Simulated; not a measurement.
# CH₃BBrFO: a spread of methods and bases, part 2 of 2

Gaussian basis; the settings change from run to run. The steps go on from the part before.

**6. wB97M-V/cc-pVDZ**

This run has charge -1, multiplicity 2, finite nuclei, a point charge of 0.50 e beside it.

in.yaml reads:

```yaml
crystal:
  periodic: [false, false, false]
  atoms:
    - {symbol: B, position_ang: [-0.348010, 0.278760, 0.783256]}
    - {symbol: C, position_ang: [-0.138419, -0.454373, -0.587484]}
    - {symbol: O, position_ang: [0.983003, -0.861882, -1.059719]}
    - {symbol: F, position_ang: [-1.083816, -0.704096, -1.422694]}
    - {symbol: Br, position_ang: [-0.137991, 2.136386, -0.101428]}
    - {symbol: H, position_ang: [-1.446817, 0.142681, 1.231945]}
    - {symbol: H, position_ang: [0.594251, 0.068411, 1.503530]}
    - {symbol: H, position_ang: [1.670000, -0.662987, -0.403206]}
basis:
  gaussian: {orbitals: cc-pVDZ, nuclear_model: gaussian, point_charges: [{charge: 0.50, position_ang: [4.858, 0.955, 0.759]}]}
total_charge: -1
magnetization: {spin_polarized: true, initial_magnetization: 1}
hamiltonian: {xc: {name: wB97M-V}}
```

Started as:

```console
dft run in.yaml --threads 4 --pin off --events-out ev --progress --plain --max-ram 10444MiB
```

Output, cut to the lines that bear on the results:

```text
Functional definition: wB97M-V
  name "wB97M-V"
  cite "Mardirossian & Head-Gordon, J. Chem. Phys. 144, 214110 (2016) doi:10.1063/1.4952647"
  cite "Becke, J. Chem. Phys. 107, 8554 (1997) doi:10.1063/1.475007"
  cite "Vydrov & Van Voorhis, J. Chem. Phys. 133, 244103 (2010) doi:10.1063/1.3521275"
  # Of w^i u^j: cxij and so on, Table III.
[...]
  gx(w, u) = 1 - cx + cx01*u + cx10*w
  gss(w, u) = css00 + css04*u^4 + css10*w + css20*w^2 + css43*w^4*u^3
  gos(w, u) = cos00 + cos10*w + (cos20 + cos21*u)*w^2 + (cos60 + cos61*u)*w^6
[...]
      + integral(e_c_pw_mod_opposite_spin*gos(b97_w_opposite, b97_u_opposite)) + vv10(b, c)
965 factors; integrals over basis functions are off by at most 9.6e-4 eV
241 factors; integrals over basis functions are off by at most 5.3e-6 eV
[...]
mean field -76566.75522928 eV, -2813.7763558652 hartree, gradient 8.3e-5 eV, S^2 0.753155; 0 other end points of the search recorded, 0 dependent functions left out
reference -76566.75526173 eV, -2813.7763570577 hartree; 34, 33 occupied and 64, 65 virtual orbitals, 965 factors
Total energy: -76566.75526173 eV, -2813.7763570577 hartree
```

It took 4.5 s on 4 threads of Intel Xeon 6975P-C, shared host; peak memory 0.51 GiB.

⟨S²⟩ 0.753.

**7. B97/def2-SVPD**

Changes to in.yaml since step 6:

```diff
@@ -12,5 +12,4 @@
 basis:
-  gaussian: {orbitals: cc-pVDZ, nuclear_model: gaussian, point_charges: [{charge: 0.50, position_ang: [4.858, 0.955, 0.759]}]}
-total_charge: -1
-magnetization: {spin_polarized: true, initial_magnetization: 1}
-hamiltonian: {xc: {name: wB97M-V}}
+  gaussian: {orbitals: def2-SVPD}
+hamiltonian: {xc: {name: B97}}
+output: {forces: true}
```

Launched as before.

Output, cut to the lines that bear on the results:

```text
Functional definition: B97
  name "B97"
  cite "Becke, J. Chem. Phys. 107, 8554 (1997) doi:10.1063/1.475007"
[...]
      + integral(e_c_pw_opposite_spin*poly(b97_u_opposite, cos0, cos1, cos2))
1474 factors; integrals over basis functions are off by at most 9.3e-4 eV
[...]
mean field -76554.00035612 eV, -2813.3076229222 hartree, gradient 7.5e-5 eV, S^2 0.000000; 0 other end points of the search recorded, 0 dependent functions left out
[...]
reference -76554.00039003 eV, -2813.3076241684 hartree; 33, 33 occupied and 118, 118 virtual orbitals, 1474 factors
Total energy: -76554.00039003 eV, -2813.3076241684 hartree
Atom 0 at    -0.348010     0.278760     0.783256 Å, force    -0.014102     0.004559     0.099406 eV/Å
Atom 1 at    -0.138419    -0.454373    -0.587484 Å, force    -0.037741    -0.022916     0.052304 eV/Å
Atom 2 at     0.983003    -0.861882    -1.059719 Å, force     0.335813    -0.130784    -0.103187 eV/Å
Atom 3 at    -1.083816    -0.704096    -1.422694 Å, force    -0.393269    -0.095959    -0.273800 eV/Å
Atom 4 at    -0.137991     2.136386    -0.101428 Å, force     0.013775     0.329781    -0.054124 eV/Å
Atom 5 at    -1.446817     0.142681     1.231945 Å, force    -0.222411    -0.025959     0.107806 eV/Å
Atom 6 at     0.594251     0.068411     1.503530 Å, force     0.164566    -0.034342     0.154856 eV/Å
Atom 7 at     1.670000    -0.662987    -0.403206 Å, force     0.153369    -0.024379     0.016739 eV/Å
Dipole moment:     0.419540    -0.579760    -0.156624 e Å
```

Run time: 2.7 s. Hardware: 4 threads of Intel Xeon 6975P-C, shared host; peak memory 0.47 GiB.

Largest force 0.489 eV/Å, dipole 3.52 D.

**8. CAM-B3LYP/cc-pVDZ**

Set apart from the defaults: finite nuclei, D3(BJ) with three-body dispersion.

Changes to in.yaml since step 7:

```diff
@@ -12,4 +12,3 @@
 basis:
-  gaussian: {orbitals: def2-SVPD}
-hamiltonian: {xc: {name: B97}}
-output: {forces: true}
+  gaussian: {orbitals: cc-pVDZ, nuclear_model: gaussian}
+hamiltonian: {xc: {name: CAM-B3LYP}, dispersion: d3bjatm}
```

Same command.

Output, cut to the lines that bear on the results:

```text
Functional definition: CAM-B3LYP
  name "CAM-B3LYP"
  cite "Yanai, Tew & Handy, Chem. Phys. Lett. 393, 51 (2004) doi:10.1016/j.cplett.2004.06.011"
  cite "Iikura, Tsuneda, Yanai & Hirao, J. Chem. Phys. 115, 3540 (2001) doi:10.1063/1.1383587"
  cite "Becke, Phys. Rev. A 38, 3098 (1988) doi:10.1103/PhysRevA.38.3098"
  cite "Lee, Yang & Parr, Phys. Rev. B 37, 785 (1988) doi:10.1103/PhysRevB.37.785"
  cite "Vosko, Wilk & Nusair, Can. J. Phys. 58, 1200 (1980) doi:10.1139/p80-159"
[...]
  # Exact exchange under (alpha + beta erf(omega r))/r, Becke's under what is left of 1/r.
[...]
965 factors; integrals over basis functions are off by at most 9.6e-4 eV
273 factors; integrals over basis functions are off by at most 9.0e-6 eV
[...]
mean field -76572.48656530 eV, -2813.9869785793 hartree, gradient 2.1e-5 eV, S^2 0.000000; 0 other end points of the search recorded, 0 dependent functions left out
reference -76572.48666370 eV, -2813.9869821952 hartree; 33, 33 occupied and 65, 65 virtual orbitals, 965 factors
Total energy: -76572.61953749 eV, -2813.9918652169 hartree
```

Wall time 0.8 s (4 threads of Intel Xeon 6975P-C, shared host).

**9. wPBEh/aug-cc-pVTZ**

This run has density fitting with cc-pVTZ-jkfit, high accuracy.

Changes to in.yaml since step 8:

```diff
@@ -12,3 +12,4 @@
 basis:
-  gaussian: {orbitals: cc-pVDZ, nuclear_model: gaussian}
-hamiltonian: {xc: {name: CAM-B3LYP}, dispersion: d3bjatm}
+  gaussian: {orbitals: aug-cc-pVTZ, fitting: {mean_field: cc-pVTZ-jkfit}}
+hamiltonian: {xc: {name: wPBEh}}
+accuracy: high
```

Launched as before.

Output, cut to the lines that bear on the results:

```text
Functional definition: wPBEh
  name "wPBEh"
  cite "Heyd, Scuseria & Ernzerhof, J. Chem. Phys. 118, 8207 (2003) doi:10.1063/1.1564060"
  cite "Krukau, Vydrov, Izmaylov & Scuseria, J. Chem. Phys. 125, 224106 (2006) doi:10.1063/1.2404663"
  cite "Heyd & Scuseria, J. Chem. Phys. 120, 7274 (2004) doi:10.1063/1.1668634"
  cite "Ernzerhof & Perdew, J. Chem. Phys. 109, 3313 (1998) doi:10.1063/1.476928"
  cite "Perdew, Burke & Ernzerhof, Phys. Rev. Lett. 77, 3865 (1996) doi:10.1103/PhysRevLett.77.3865"
  parent pbe
[...]
613 factors; integrals over basis functions are off by at most 8.2e-1 eV
613 factors; integrals over basis functions are off by at most 4.8e-6 eV
[...]
mean field -76561.26977297 eV, -2813.5747690640 hartree, gradient 2.5e-8 eV, S^2 0.000000; 0 other end points of the search recorded, 0 dependent functions left out
reference -76561.26977926 eV, -2813.5747692954 hartree; 33, 33 occupied and 279, 279 virtual orbitals, 613 factors
Total energy: -76561.26977926 eV, -2813.5747692954 hartree
```

Run time: 5.5 s. Hardware: 4 threads of Intel Xeon 6975P-C, shared host; peak memory 1.1 GiB.

**10. r2SCAN0/cc-pVDZ**

Options: atoms shaken by 0.15 Å, D3(BJ) dispersion, the search for lower states set to off.

in.yaml reads:

```yaml
crystal:
  periodic: [false, false, false]
  atoms:
    - {symbol: B, position_ang: [-0.258405, 0.353514, 0.686475]}
    - {symbol: C, position_ang: [-0.006048, -0.128270, -0.854386]}
    - {symbol: O, position_ang: [1.227680, -0.727558, -1.092032]}
    - {symbol: F, position_ang: [-1.249387, -0.948299, -1.445319]}
    - {symbol: Br, position_ang: [-0.071790, 2.095175, -0.311100]}
    - {symbol: H, position_ang: [-1.717944, -0.042158, 1.205958]}
    - {symbol: H, position_ang: [0.750770, 0.234786, 1.632840]}
    - {symbol: H, position_ang: [1.716668, -0.678357, -0.171748]}
basis:
  gaussian: {orbitals: cc-pVDZ}
hamiltonian: {xc: {name: r2SCAN0}, dispersion: d3bj}
scf: {lower_state_search: off}
```

Launched as before.

Output, cut to the lines that bear on the results:

```text
Warning: the engine holds no damping parameters fitted to this dispersion correction and functional, so the run takes those fitted to r2scan0 beside the three-body term, which d3bj leaves out (hamiltonian.dispersion, under Limitations)
Functional definition: r2SCAN0
  name "r2SCAN0"
  cite "Bursch, Neugebauer, Ehlert & Grimme, J. Chem. Phys. 156, 134105 (2022) doi:10.1063/5.0086040"
  cite "Furness, Kaplan, Ning, Perdew & Sun, J. Phys. Chem. Lett. 11, 8208 (2020) doi:10.1021/acs.jpclett.0c02405"
  cite "Furness, Kaplan, Ning, Perdew & Sun, J. Phys. Chem. Lett. 11, 9248 (2020) doi:10.1021/acs.jpclett.0c03077"
  parent r2scan
[...]
965 factors; integrals over basis functions are off by at most 1.1e-3 eV
[...]
mean field -76563.06438178 eV, -2813.6407197215 hartree, gradient 4.5e-6 eV, S^2 0.000000; 0 other end points of the search recorded, 0 dependent functions left out
reference -76563.06438780 eV, -2813.6407199425 hartree; 33, 33 occupied and 65, 65 virtual orbitals, 965 factors
Total energy: -76563.11872949 eV, -2813.6427169630 hartree
Checks for a lower state left out: stability, starts, cluster_reference, orbital_swaps, neighbouring_geometries, increment
```

It took 0.9 s on 4 threads of Intel Xeon 6975P-C, shared host.

**11. All runs side by side**

```
               level  charge  multiplicity               geometry  functions  energy (eV)    time
         HF/def2-SVP       0             1                 shaken        103   -76477.767   0.5 s
r2SCAN50/aug-cc-pVDZ       0             1                relaxed        155   -76567.377   8.5 s
  SPW92/x2c-TZVPPall       0             1                relaxed        214   -77302.778  0.95 s
         HSE06/6-31G       0             1                 shaken         71   -76544.058  0.55 s
     wB97M-V/cc-pVDZ      -1             2  relaxed, point charge         98   -76566.755   4.5 s
       B97/def2-SVPD       0             1                relaxed        151   -76554.000   2.7 s
   CAM-B3LYP/cc-pVDZ       0             1                relaxed         98   -76572.620   0.8 s
   wPBEh/aug-cc-pVTZ       0             1                relaxed        312   -76561.270   5.5 s
     r2SCAN0/cc-pVDZ       0             1                 shaken         98   -76563.119   0.9 s
```

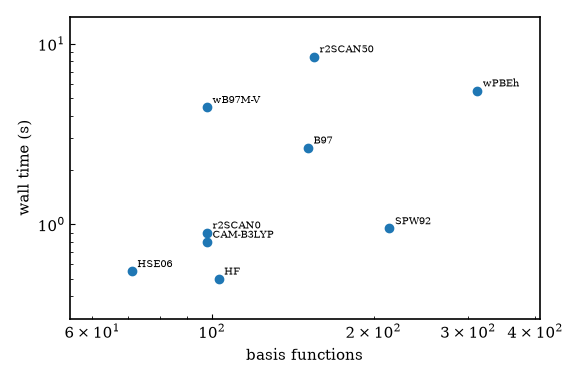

Wall time against the number of basis functions (shared host).

**12. Results**

This closing draws on all 2 parts.

| quantity | value |
| --- | --- |
| runs | 9 |
| quickest | HF/def2-SVP, 0.5 s |
| slowest | r2SCAN50/aug-cc-pVDZ, 8.5 s |
| spread of total energies, same state and geometry | 748.8 eV |
| dipole, same state and geometry | 3.33 to 3.77 D |

**Reading.** r2SCAN50/aug-cc-pVDZ took 17 times as long as HF/def2-SVP. The jobs differ in tasks and options as well as level. Total energies at one charge and spin differ by 749 eV between levels, so only differences within one level mean anything. Some of these runs are scalar-relativistic and others not, which shifts the totals of all-electron atoms past neon by several eV an atom and more; core potentials, where a basis has them, take the core out of the total altogether. At the PBE0-D4/def2-TZVP geometry and in the same state, the sound runs without point charges leave forces up to 0.74 eV/Å (SPW92/x2c-TZVPPall), against 6.8 eV/Å where the atoms were moved. At that geometry and state the dipole changes by 13 % between the lowest and highest value.
